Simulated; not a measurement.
## BN (P6_3/mmc): converging the G0W0 gap

How do accuracy and time trade against each other in G0W0 on BN (P6_3/mmc)?

Main program and level: unnamed code; G0W0 on PBE, plane waves, PAW.

## Step 1: The starting structure

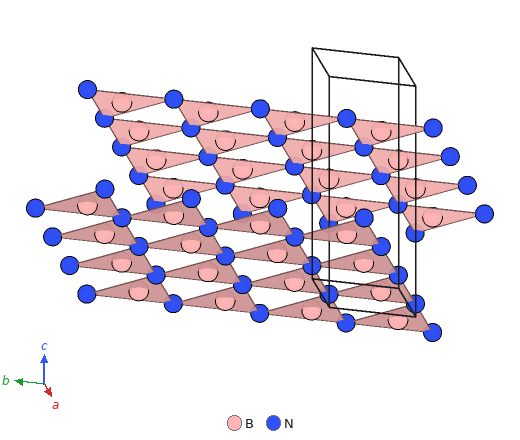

The cell as given, from a free direction (boron pink, nitrogen blue). 4×4×1 cells are drawn. Some periodic images of atoms are drawn too.

The cell and positions come from the Crystallography Open Database and are kept as given unless a step says otherwise. The default PAW set here is soft_2. Its files were made with PBE.

## Step 2: 38 empty bands, screening to 60 eV

G0W0 replaces the xc potential by the self-energy, built once from these orbitals. Only a window of levels is corrected, while the sums run over the empty bands that the input names.

The input, input.yaml:

```yaml
crystal:
  lattice:
    - [2.50399, 0.0, 0.0]
    - [-1.251995, 2.1685189508, 0.0]
    - [0.0, 0.0, 6.6612]
  atoms:
    - { symbol: B, position: [0.3333333333, 0.6666666667, 0.25] }
    - { symbol: B, position: [0.6666666667, 0.3333333333, 0.75] }
    - { symbol: "N", position: [0.3333333333, 0.6666666667, 0.75] }
    - { symbol: "N", position: [0.6666666667, 0.3333333333, 0.25] }
kpoints:
  mp_grid: { grid: [9, 9, 2] }
hamiltonian:
  xc: pbe
scf:
  occupations: { method: fixed }
gw:
  n_empty_bands: 38
  ecut_chi: 60
  qp_bands: [v2, c2]
  qp_kpoints: band_edges
  screening: { model: contour_deformation }
```

Started as:

```bash
$ dft run input.yaml --threads 2 --pin off --max-ram 92160MiB --backend cuda --events-out ev --progress --plain --runs-dir out --devices 1 --max-vram 13GiB  # rebuilt from the run's record
```

Numbers of over 12 decimals in the logs are rounded to 6 here.

The log of the run:

```text
GPUs: using 1 of 1 available (devices: 1).
Engine: dft, x86_64-unknown-linux-gnu
Pseudopotentials: kind: paw
Pseudopotential: B, paw, valence charge 3, recommended cutoff 420 eV (normal), B.paw
Pseudopotential: N, paw, valence charge 5, recommended cutoff 420 eV (normal), N.paw
Functional definition: PBE
  parameter kappa = 0.804
  parameter beta = 0.066725
  exchange = pbe_x(kappa = kappa, mu = beta*pi^2/3)
  correlation = pbe_c(beta = beta)
device memory: the entry about to start is reckoned to put 0.4 GiB on a device that reports 66.9 GiB free (of which the cap on the GPU budget leaves the run 13.0 GiB)
GPU FFT provider: cuFFT
GPU libraries: cuBLAS 13.8.2, cuFFT 12.4.0, cuSOLVER 12.3.4
Crystal: 4 atoms, lattice volume = 36.170 Å³
Basis set: ecut = 420 eV, 713 PW (Γ)
Bands: 12, of which v1, the nominal top of the filled ones, is band 8 counted from 1 (7 counted from 0)
Symmetry: 24 space group operations
Space group: P63/mmc (ITA 194), of the structure as read, at distance tolerance 3.3e-5 Å
k-points: 24 of 162
Non-local potential: B, projectors of the file, l = 0: 2, l = 1: 2, l = 2: 1
Non-local potential: N, projectors of the file, l = 0: 2, l = 1: 2, l = 2: 1
PAW form: soft (Blöchl's): semilocal exchange-correlation on the pseudo side does not see the compensation charge
PAW one-centre angular grid: B, 110 points (default); XC on 64 Gauss nodes
PAW one-centre angular grid: N, 110 points (default); XC on 64 Gauss nodes
Initial density: superposition of atomic densities (neutral atoms: chi_scale 0, normalization atom), corrected by the library's trained network
Initial wavefunctions: pseudopotential atomic-orbital guess
GPU buffer pool allocated for 14580 grid points (all kernels)
GPU transforms: local potential and band sums: pruned to the plane-wave sphere, on 18×18×45
Functional: x = pbe(κ = 0.804, μ = 0.219515), c = pbe(β = 0.066725)
SCF iter   1: F=—  HF=-1084.807366 eV  |F-HF|=—  |Δ(HF+E_count)|=         —  Δρ=1.49e-3  dr2=2.05e-4  ethr=1.77e-3  ⟨swp⟩=5.0  Hψ=1592  notcnv=0  defer=43
preconditioner: auto → none  [insulator: Δε(μ)=4.398 eV  Ē_g=15.833 eV  n_scr=4 (ndim 8)  ℏωp=24.7 eV  f_vac=0.023  ε∞_Penn≈3.4]
SCF iter   2: F=—  HF=-1084.808400 eV  |F-HF|=—  |Δ(HF+E_count)|=   1.03e-3  Δρ=7.45e-4  dr2=4.10e-5  ethr=1.28e-6  ⟨swp⟩=2.0  Hψ=700  notcnv=0  defer=48
SCF iter   3: F=—  HF=-1084.808696 eV  |F-HF|=—  |Δ(HF+E_count)|=   2.96e-4  Δρ=3.46e-4  dr2=8.52e-6  ethr=2.56e-7  ⟨swp⟩=2.0  Hψ=508  notcnv=0  defer=44
iter 4 did not close the SCF: its close was put off for the readings that it lacked (scf_convergence_deferred on its scf_iter line)
SCF iter   4: F=-1084.808775 eV  HF=-1084.808775 eV  |F-HF|=1.93e-7  |Δ(HF+E_count)|=   7.87e-5  Δρ=1.81e-5  dr2=4.25e-8  ethr=5.33e-8  ⟨swp⟩=2.0  Hψ=508  notcnv=0  defer=48
iter 5 did not close the SCF: its close was put off for the readings that it lacked (scf_convergence_deferred on its scf_iter line)
SCF iter   5: F=-1084.808775 eV  HF=-1084.808775 eV  |F-HF|=7.36e-9  |Δ(HF+E_count)|=   2.09e-7  Δρ=4.15e-6  dr2=3.55e-9  ethr=2.66e-10  ⟨swp⟩=2.0  Hψ=478  notcnv=0  defer=48
SCF iter   6: F=-1084.808775 eV  HF=-1084.808775 eV  |F-HF|=1.91e-10  |Δ(HF+E_count)|=   9.11e-9  Δρ=5.30e-7  dr2=4.90e-11  ethr=2.22e-11  ⟨swp⟩=4.1  Hψ=1286  notcnv=0
SCF 1 converged in 6 iterations: F = -1084.808775 eV  dr2 = 4.90e-11
  greatest PAW one-centre occupation: 0.797 electrons in one spin orbital (limit 2), on the N atom at site 2 (counted from 0), in its partial waves of l = 0
device memory: the entry about to start is reckoned to put 0.5 GiB on a device that reports 66.6 GiB free (of which the cap on the GPU budget leaves the run 13.0 GiB)
NSCF: frozen V_eff on 24 k-points, pencils in batches of 32, up to order 48
the band table was solved once the SCF had ended and its energy, with any forces and stress, was formed, with the checks that follow a solve (1788 applications of the Hamiltonian). They found nothing against the state; the energy, forces and stress were not computed again (output.eigenvalues in the input reference)
device memory: the entry about to start is reckoned to put 0.8 GiB on a device that reports 66.8 GiB free (of which the cap on the GPU budget leaves the run 13.0 GiB)
NSCF: frozen V_eff on 24 k-points, pencils in batches of 32, up to order 204
G₀W₀ screening: q 1/24
[... further progress lines ...]
device memory: the entry about to start is reckoned to put 0.3 GiB on a device that reports 64.2 GiB free (of which the cap on the GPU budget leaves the run 13.0 GiB)
NSCF: frozen V_eff on 1 k-points
device memory: the entry about to start is reckoned to put 0.3 GiB on a device that reports 64.1 GiB free (of which the cap on the GPU budget leaves the run 13.0 GiB)
NSCF: frozen V_eff on 1 k-points
SCF converged after 6 iterations
Free energy (F): -1084.808775 eV
Harris-Foulkes:  -1084.808775 eV  (|F-HF|=1.91e-10)
Internal energy: -1084.808775 eV  (E = F + TS)
E sigma→0 (E₀):  -1084.808775 eV
Fermi energy:    4.712468 eV
--- Per-component energies (eV) ---
  E_band       = -38.471963
  E_kinetic    = 366.923028
  E_local      = -696.326691  (includes V_loc(G=0)·N_el)
  E_nonlocal   = 115.664387
  E_hartree    = 224.907265
  E_xc         = -184.453568
  E_vxc        = -228.848363  (∫ρ·V_xc dr)
  E_paw        = -413.648176  (= ΣΔE_a)
  E_vpaw       = -45.699120  (= ΣTr[D̂ρ^β])
  E_aug_tail   = 0.000204  (compensation charges beyond the density's cutoff)
  E_ewald      = -497.875223
  E_smearing   = -0.000000  (= −TS)
  E_closure    = -0.000000  (closes the sum)
  Σ components = -1084.808775   (vs F -1084.808775, Δ=0.00e0)
--- Band table (eV; the first three rows and the last of 24) ---
  k-point 0: bands = [... 4 lower, 3.3840, 3.3840, 3.4187, 3.4187, 9.9566, 14.9928, 16.2900, 16.2900]
  k-point 1: bands = [... 4 lower, 3.4016, 3.4016, 3.4016, 3.4016, 12.3026, 12.3026, 16.3493, 16.3493]
  k-point 2: bands = [... 4 lower, 2.4252, 2.4562, 2.9397, 2.9817, 10.3844, 14.8185, 15.9983, 16.2961]
  k-point 23: bands = [... 4 lower, -2.4367, -2.4367, 4.7125, 4.7125, 9.3592, 9.3592, 16.7367, 16.7367]
--- G₀W₀: contour deformation, 5 samples at zero and on the imaginary axis and 1 off it, 162 q-points, 38 empty bands' worth ---
  eigenvalues of the whole cell's RPA ε∞ on this k-mesh (on a slab, of 1 + 4πα/V) = 2.5271, 4.5860, 4.5860; static W/v taken at q = 0 is 0.283726
  bands read: the sum over 46 bands ends inside a degenerate multiplet in 2 slots, whose members it reads at an even weight; the widest, k=1: bands 45 to 48 (counted from 1) at 2/4 each
  gw.qp_kpoints: band_edges: 13 of 24 stored k-points solved, in 2 passes; an edge of the gap read off the rows below is read off those points alone
    valence top: of the k-points left out ik 18 came nearest to being solved in a further pass, in band 8 (counted from 1, as in the quasiparticle table): it holds the edge there only if its correction is more favourable than any solved in that band by at least 1.024 eV; those differ by 0.226 eV
    conduction bottom: of the k-points left out ik 15 came nearest to being solved in a further pass, in band 9 (counted from 1, as in the quasiparticle table): it holds the edge there only if its correction is more favourable than any solved in that band by at least 0.883 eV; those differ by 0.866 eV
    ik  band        ε_KS         Σx   Σc(E_QP)       V_xc       Z   E_QP_lin       E_QP  E_QP is
     0     7      3.4187   -23.6356     4.0029   -19.2169  0.8001     3.0011     3.0029  root
     0     8      3.4187   -23.6356     4.0029   -19.2169  0.8001     3.0011     3.0029  root
     0     9      9.9566    -4.9315    -3.8166    -9.1452  0.8408    10.3550    10.3536  root
     0    10     14.9928    -7.8108    -5.0427   -14.3512  0.7638    16.5503    16.4906  root
     1     7      3.4016   -23.6212     4.0079   -19.1918  0.8000     2.9782     2.9801  root
     1     8      3.4016   -23.6212     4.0079   -19.1918  0.8000     2.9782     2.9801  root
     1     9     12.3026    -6.3522    -4.1669   -11.3770  0.8184    13.1696    13.1605  root
     1    10     12.3026    -6.3522    -4.1669   -11.3770  0.8184    13.1696    13.1605  root
     2     7      2.9397   -23.4893     4.0877   -18.9283  0.7967     2.4640     2.4664  root
     2     8      2.9817   -23.5266     4.0792   -18.9854  0.7970     2.5174     2.5197  root
     2     9     10.3844    -4.9024    -3.8330    -9.1625  0.8392    10.8132    10.8115  root
     2    10     14.8185    -8.0923    -5.0708   -14.7243  0.7618    16.4456    16.3798  root
     3     7      2.9604   -23.5084     4.0837   -18.9571  0.7968     2.4905     2.4928  root
     3     8      2.9604   -23.5084     4.0837   -18.9571  0.7968     2.4905     2.4928  root
     3     9     12.5986    -6.4336    -4.1858   -11.5330  0.8154    13.5232    13.5122  root
     3    10     12.5986    -6.4336    -4.1858   -11.5330  0.8154    13.5232    13.5122  root
     8     7      2.9343   -18.8977     3.2590   -14.9349  0.7823     2.2235     2.2305  root
     8     8      4.1247   -20.5205     3.2319   -16.8458  0.7883     3.6797     3.6819  root
     8     9      9.3696    -6.0211    -4.0083   -11.1006  0.8213    10.4525    10.4408  root
     8    10     10.6585    -7.7890    -4.2131   -13.4539  0.8036    12.1386    12.1104  root
     9     7      3.5260   -19.6329     3.2210   -15.8299  0.7860     2.9397     2.9440  root
     9     8      3.5260   -19.6329     3.2210   -15.8299  0.7860     2.9397     2.9440  root
     9     9      9.8145    -6.7468    -3.9948   -11.9257  0.8164    11.0140    10.9987  root
     9    10      9.8145    -6.7468    -3.9948   -11.9257  0.8164    11.0140    10.9987  root
[...]
22     7      4.6354   -20.3223     3.0194   -16.9253  0.7938     4.2564     4.2579  root
    22     8      4.6354   -20.3223     3.0194   -16.9253  0.7938     4.2564     4.2579  root
    22     9      9.5680    -6.5928    -4.2093   -12.0650  0.8118    10.8488    10.8309  root
    22    10      9.5680    -6.5928    -4.2093   -12.0650  0.8118    10.8488    10.8309  root
    23     7      4.7125   -20.6116     3.0581   -17.1974  0.7936     4.3551     4.3564  root
    23     8      4.7125   -20.6116     3.0581   -17.1974  0.7936     4.3551     4.3564  root
    23     9      9.3592    -6.1726    -4.1863   -11.5476  0.8151    10.5631    10.5479  root
    23    10      9.3592    -6.1726    -4.1863   -11.5476  0.8151    10.5631    10.5479  root
```

Elapsed: 13 s, on 1 × NVIDIA H100 80GB HBM3 (shared by 6 runs) with 2 threads of AMD EPYC 7R13 (Zen 3), shared host; peak memory 1 GiB.

This step gave:

```
bands summed                                 : 46
RPA ε∞ on this mesh (eigenvalues)            : 2.527, 4.586, 4.586
plane waves in the screening matrix          : 39
q-points in the mesh                         : 162
G0W0 gap on the mesh                         : 5.816 eV
k of the valence top                         : 0.3333, 0.3333, -0.5
k of the conduction bottom                   : 0.1111, 0.4444, 0
starting gap on the mesh                     : 4.404 eV
Z at the valence top                         : 0.7936
Z at the conduction bottom                   : 0.8224
least direct G0W0 gap on the computed points : 6.169 eV
```

The gap on the mesh goes from 4.40 eV to 5.82 eV, a correction of +1.41 eV. Between the two edge states, bare exchange in place of the xc potential would open the gap by 8.50 eV, and correlation takes back 7.08 eV.

## Step 3: 107 empty bands, screening to 120 eV

Bands and screening cutoff are moved together, since each hides the error of the other.

Edit input.yaml of step 2 so:

```diff
@@ -17,4 +17,4 @@
 gw:
-  n_empty_bands: 38
-  ecut_chi: 60
+  n_empty_bands: 107
+  ecut_chi: 120
   qp_bands: [v2, c2]
```

The log of the run:

```text
GPUs: using 1 of 1 available (devices: 1).
[...]
GPU FFT provider: cuFFT
GPU libraries: cuBLAS 13.8.2, cuFFT 12.4.0, cuSOLVER 12.3.4
Crystal: 4 atoms, lattice volume = 36.170 Å³
Basis set: ecut = 420 eV, 713 PW (Γ)
Bands: 12, of which v1, the nominal top of the filled ones, is band 8 counted from 1 (7 counted from 0)
Symmetry: 24 space group operations
[...]
k-points: 24 of 162
[...]
GPU buffer pool allocated for 14580 grid points (all kernels)
[...]
SCF iter   1: F=—  HF=-1084.807366 eV  |F-HF|=—  |Δ(HF+E_count)|=         —  Δρ=1.49e-3  dr2=2.05e-4  ethr=1.77e-3  ⟨swp⟩=5.0  Hψ=1592  notcnv=0  defer=43
[...]
SCF iter   6: F=-1084.808775 eV  HF=-1084.808775 eV  |F-HF|=1.91e-10  |Δ(HF+E_count)|=   9.11e-9  Δρ=5.30e-7  dr2=4.90e-11  ethr=2.22e-11  ⟨swp⟩=4.1  Hψ=1286  notcnv=0
SCF 1 converged in 6 iterations: F = -1084.808775 eV  dr2 = 4.90e-11
[...]
NSCF: frozen V_eff on 24 k-points, pencils in batches of 32, up to order 48
[...]
NSCF: frozen V_eff on 24 k-points
G₀W₀ screening: q 1/24
[... further progress lines ...]
[...]
SCF converged after 6 iterations
Free energy (F): -1084.808775 eV
[...]
Internal energy: -1084.808775 eV  (E = F + TS)
E sigma→0 (E₀):  -1084.808775 eV
Fermi energy:    4.712468 eV
[...]
--- Band table (eV; the first three rows and the last of 24) ---
  k-point 0: bands = [... 4 lower, 3.3840, 3.3840, 3.4187, 3.4187, 9.9566, 14.9928, 16.2900, 16.2900]
  k-point 1: bands = [... 4 lower, 3.4016, 3.4016, 3.4016, 3.4016, 12.3026, 12.3026, 16.3493, 16.3493]
  k-point 2: bands = [... 4 lower, 2.4252, 2.4562, 2.9397, 2.9817, 10.3844, 14.8185, 15.9983, 16.2961]
  k-point 23: bands = [... 4 lower, -2.4367, -2.4367, 4.7125, 4.7125, 9.3592, 9.3592, 16.7367, 16.7367]
[...]
0     7      3.4187   -23.6356     3.4454   -19.2169  0.7952     2.4353     2.4454  root
     0     8      3.4187   -23.6356     3.4454   -19.2169  0.7952     2.4353     2.4454  root
     0     9      9.9566    -4.9315    -3.9282    -9.1452  0.8388    10.2428    10.2421  root
     0    10     14.9928    -7.8108    -5.4762   -14.3512  0.7574    16.0836    16.0570  root
     1     7      3.4016   -23.6212     3.4510   -19.1918  0.7951     2.4130     2.4232  root
     1     8      3.4016   -23.6212     3.4510   -19.1918  0.7951     2.4130     2.4232  root
     1     9     12.3026    -6.3522    -4.3957   -11.3770  0.8144    12.9364    12.9317  root
     1    10     12.3026    -6.3522    -4.3957   -11.3770  0.8144    12.9364    12.9317  root
[...]
23     7      4.7125   -20.6116     2.6317   -17.1974  0.7845     3.9234     3.9300  root
    23     8      4.7125   -20.6116     2.6317   -17.1974  0.7845     3.9234     3.9300  root
    23     9      9.3592    -6.1726    -4.5499   -11.5476  0.8101    10.1914    10.1843  root
    23    10      9.3592    -6.1726    -4.5499   -11.5476  0.8101    10.1914    10.1843  root
```

The job ended after 12 s (1 × NVIDIA H100 80GB HBM3 (shared by 6 runs) with 2 threads; peak memory 1.1 GiB; 13 s of CPU time).

This step gave:

```
bands summed                                 : 115
RPA ε∞ on this mesh (eigenvalues)            : 2.521, 4.553, 4.553
plane waves in the screening matrix          : 107
q-points in the mesh                         : 162
G0W0 gap on the mesh                         : 5.909 eV
k of the valence top                         : 0.3333, 0.3333, -0.5
k of the conduction bottom                   : 0.1111, 0.4444, 0
starting gap on the mesh                     : 4.404 eV
Z at the valence top                         : 0.7845
Z at the conduction bottom                   : 0.8180
least direct G0W0 gap on the computed points : 6.250 eV
```

Against the run with 9×9×2 mesh, 38 empty bands, screening to 60 eV, the gap moves by +0.09 eV.

## Step 4: 232 empty bands, screening to 200 eV

Edit input.yaml of step 3 so:

```diff
@@ -17,4 +17,4 @@
 gw:
-  n_empty_bands: 107
-  ecut_chi: 120
+  n_empty_bands: 232
+  ecut_chi: 200.0
   qp_bands: [v2, c2]
```

The log of the run:

```text
GPUs: using 1 of 1 available (devices: 1).
[...]
GPU FFT provider: cuFFT
GPU libraries: cuBLAS 13.8.2, cuFFT 12.4.0, cuSOLVER 12.3.4
Crystal: 4 atoms, lattice volume = 36.170 Å³
Basis set: ecut = 420 eV, 713 PW (Γ)
Bands: 12, of which v1, the nominal top of the filled ones, is band 8 counted from 1 (7 counted from 0)
Symmetry: 24 space group operations
[...]
k-points: 24 of 162
[...]
1    10     12.3026    -6.3522    -4.5401   -11.3770  0.8125    12.7900    12.7873  root
[...]
23     7      4.7125   -20.6116     2.3882   -17.1974  0.7804     3.6746     3.6865  root
    23     8      4.7125   -20.6116     2.3882   -17.1974  0.7804     3.6746     3.6865  root
    23     9      9.3592    -6.1726    -4.6534   -11.5476  0.8092    10.0861    10.0807  root
    23    10      9.3592    -6.1726    -4.6534   -11.5476  0.8092    10.0861    10.0807  root
[key lines of the parts left out:]
SCF converged after 6 iterations
Free energy (F): -1084.808775 eV
Fermi energy:    4.712468 eV
```

Run time: 13 s. Hardware: 1 × NVIDIA H100 80GB HBM3 (shared by 6 runs) with 2 threads; peak memory 1.3 GiB.

This step gave:

```yaml
bands_summed: 240
rpa_eps_infinity_on_this_mesh_eigenvalues: 2.518, 4.526, 4.526
plane_waves_in_the_screening_matrix: 225
g0w0_gap_on_the_mesh: 6.057 eV
k_of_the_valence_top: 0.3333, 0.3333, -0.5
k_of_the_conduction_bottom: 0.1111, 0.4444, 0
starting_gap_on_the_mesh: 4.404 eV
least_direct_g0w0_gap_on_the_computed_points: 6.391 eV
```

Against the run with 9×9×2 mesh, 107 empty bands, screening to 120 eV, the gap moves by +0.15 eV.

## Step 5: Changing the k mesh: 6×6×2 mesh, 107 empty bands, screening to 120 eV

Only the mesh changes. It samples the long-range screening, which converges on its own terms. Bands and cutoff differ from the step before, so it is read against an earlier run that matches them.

Edit input.yaml of step 4 so:

```diff
@@ -11,3 +11,3 @@
 kpoints:
-  mp_grid: { grid: [9, 9, 2] }
+  mp_grid: { grid: [6, 6, 2] }
 hamiltonian:
@@ -17,4 +17,4 @@
 gw:
-  n_empty_bands: 232
-  ecut_chi: 200.0
+  n_empty_bands: 107
+  ecut_chi: 120
   qp_bands: [v2, c2]
```

The log of the run:

```text
GPUs: using 1 of 1 available (devices: 1).
[...]
GPU FFT provider: cuFFT
GPU libraries: cuBLAS 13.8.2, cuFFT 12.4.0, cuSOLVER 12.3.4
Crystal: 4 atoms, lattice volume = 36.170 Å³
Basis set: ecut = 420 eV, 713 PW (Γ)
Bands: 12, of which v1, the nominal top of the filled ones, is band 8 counted from 1 (7 counted from 0)
Symmetry: 24 space group operations
[...]
k-points: 14 of 72
[...]
1    10     12.3025    -6.3462    -4.4061   -11.3770  0.8139    12.9319    12.9271  root
[...]
13     7      4.7123   -20.6633     2.6736   -17.1971  0.7838     3.9128     3.9197  root
    13     8      4.7123   -20.6633     2.6736   -17.1971  0.7838     3.9128     3.9197  root
    13     9      9.3593    -6.1271    -4.5872   -11.5477  0.8095    10.2002    10.1928  root
    13    10      9.3593    -6.1271    -4.5872   -11.5477  0.8095    10.2002    10.1928  root
[key lines of the parts left out:]
SCF converged after 6 iterations
Free energy (F): -1084.808141 eV
Fermi energy:    4.712290 eV
```

Wall time 6.2 s (1 × NVIDIA H100 80GB HBM3 (shared by 6 runs) with 2 threads); peak memory 1 GiB.

This step gave:

| Property | Result |
| --- | --- |
| bands summed | 115 |
| RPA ε∞ on this mesh (eigenvalues) | 2.522, 4.539, 4.539 |
| plane waves in the screening matrix | 107 |
| G0W0 gap on the mesh | 5.779 eV |
| k of the valence top | 0.3333, 0.3333, -0.5 |
| k of the conduction bottom | 0, -0.5, 0 |
| starting gap on the mesh | 4.289 eV |
| least direct G0W0 gap on the computed points | 6.263 eV |

Against the run with 9×9×2 mesh, 107 empty bands, screening to 120 eV, the gap moves by −0.13 eV, while the start moved by −0.12 eV. A band edge is found at another k point on this mesh.

(Part 1 of 2 ends here.)

[Paths, hosts, dates, memory and timing lines, banners, echoed tables and standing remarks are left out of the program output.]

[Logs are printed without paths, hosts, clocks, repeated set-up lines and the standing remarks that a program may print on its own settings, such as how far it seeks lower states.]

[Runs of the session that timed out or met a known fault of the program may be left out.]

[Cells called generated may have been cut or substituted from an entry of the Crystallography Open Database or the Materials Project.]

[Hosts, paths, dates, database ids (printed as entryN), source tags and the programs' standing remarks are cut or masked in the printed files.]
